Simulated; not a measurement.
# Magnons of HfFe₂

HfFe₂ (space group Fd3̄m, No. 227), a = 7.019 Å. Magnons computed with PBEsol, from exchange couplings between the atomic moments.

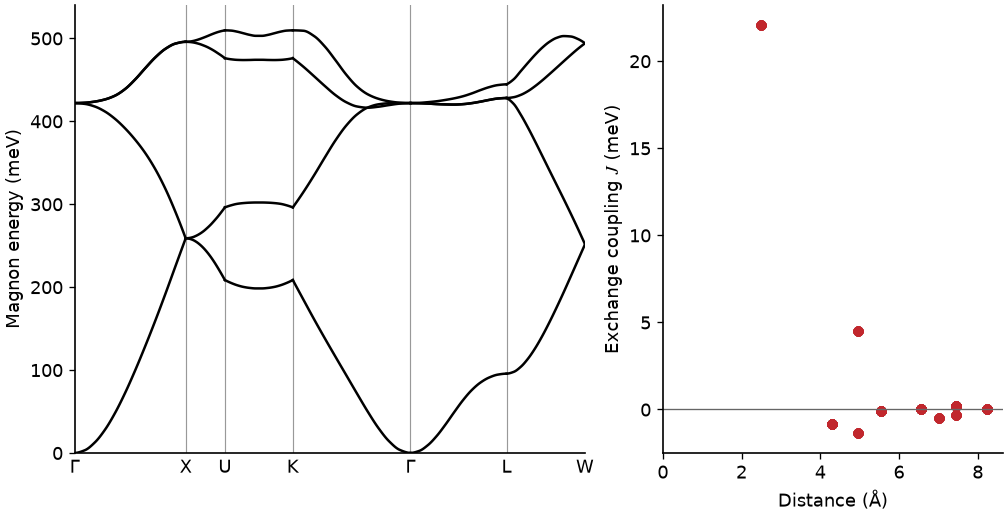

The order computed is ferromagnetic, with moments of 1.88 μB on Fe and −0.31 μB on Hf. It is the lowest of the few orders that were tried for this material, which needn't be the order found in nature. The energies reach up to 509.6 meV, at U and K. From Γ towards X the lowest branch starts as the square of the wavevector, as it should in a ferromagnet; the stiffness in that direction is about 490 meV Å². The right-hand panel shows the strongest couplings. The largest, 22.1 meV between Fe atoms 2.48 Å apart, favours parallel moments. Energies are minus the sum of J e·e′ over all pairs, each counted twice, with unit vectors e. The calculation is adiabatic: no gap from magnetic anisotropy, and no damping, which in a metal can wash out the upper branches.

Whether HfFe₂ takes this structure at room conditions isn't tested here.

The run (SCF, exchange couplings and bands, from a saved state, PBEsol, spin-polarised, HfFe2, 6 atoms, k-mesh 10×10×10, cutoff 420 eV) took 41 min on 4 threads of Arm Neoverse V2, shared host. The earlier runs whose files it reads are not counted.
